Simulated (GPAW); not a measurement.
# CaF2 (Fm-3m): refractive index against wavelength

The refractive index of CaF2 (Fm-3m) below the direct gap (7.54 eV on the mesh) is read from one computed spectrum, n = √(Re ε).

It takes space group Fm-3m (No. 225, cubic). The conventional cell has a = 5.462 Å, b = 5.462 Å, c = 5.462 Å, α = 90.00°, β = 90.00°, γ = 90.00°. Ca on site a has 8 F at 2.37 Å as nearest neighbours. F on site c has 4 Ca at 2.37 Å as nearest neighbours.

Method: GPAW 26.7.0, PBE, RPA, k-mesh 10×10×10, local fields up to 70 eV, Lorentzian half width 0.12 eV.

Launch of the response step: `OMP_NUM_THREADS=1 python df.py`. The run took 78 s, its band step included, on 1 thread of Arm Neoverse V1, with other jobs on the host.

```tsv
wavelength (nm)	photon energy E (eV)	n
532	2.331	1.4831
450	2.755	1.4888
405	3.061	1.4937
365	3.397	1.4999
308	4.025	1.5140
266	4.661	1.5325
248	4.999	?
```

In the single-oscillator model n² − 1 = E₀E_d/(E₀² − E²), so 1/(n² − 1) = E₀/E_d − E²/(E₀E_d) is linear in E².

Working, on the rows shown:

| x = E² (eV²) | y = 1/(n² − 1) |
| --- | --- |
| 5.43137 | 0.833621 |
| 7.59115 | 0.822013 |
| 9.37179 | 0.812256 |
| 11.5384 | 0.800192 |
| 16.2043 | 0.773876 |
| 21.7255 | 0.741534 |

Means: x̄ = 11.977, ȳ = 0.79725. Σ(x − x̄)(y − ȳ) = -1.029, Σ(x − x̄)² = 182. Slope = -1.029 / 182 = -0.005655; intercept = ȳ − slope · x̄ = 0.86498. Turned back into n, the line misses the rows shown by at most 0.00035.

Problem. Predict the last column of the withheld row from the fit.

Solution. At x = 24.994 the line gives y = 0.72364, that is 1.5433. The run gave 1.5445, so the extrapolation is off by 0.0012, 1.9 % of the range in the table.

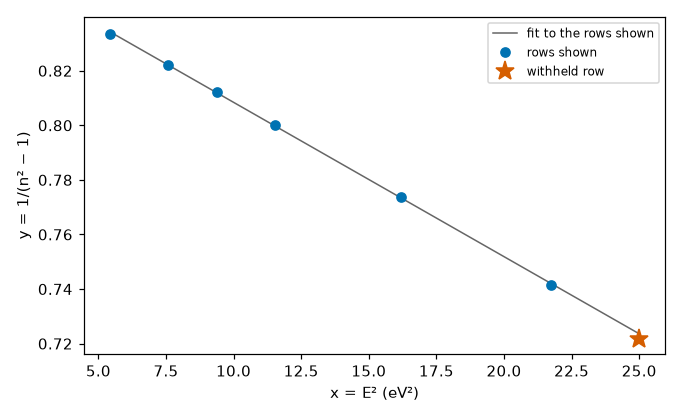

Refitted with all rows, the slope is -0.005719 and the intercept 0.86559. These give E₀ = √(intercept/−slope) = 12.30 eV and E_d = E₀/intercept = 14.2 eV; E₀ is 1.6 times the direct gap. The electronic limit at long wavelengths, without lattice vibrations, is n = √(1 + 1/intercept) = 1.468. Excitons are left out; PBE gaps are as a rule too small. The values come from a sum over the points of one k-mesh and carry its error, which grows as the direct gap shrinks. This version of GPAW has incomplete matrix elements in the optical limit, which can lower ε − 1 by up to a tenth where first-row anions or d states rule.

[Logs are printed without paths, hosts, clocks, repeated set-up lines and the standing remarks that a program may print on its own settings, such as how far it seeks lower states.]
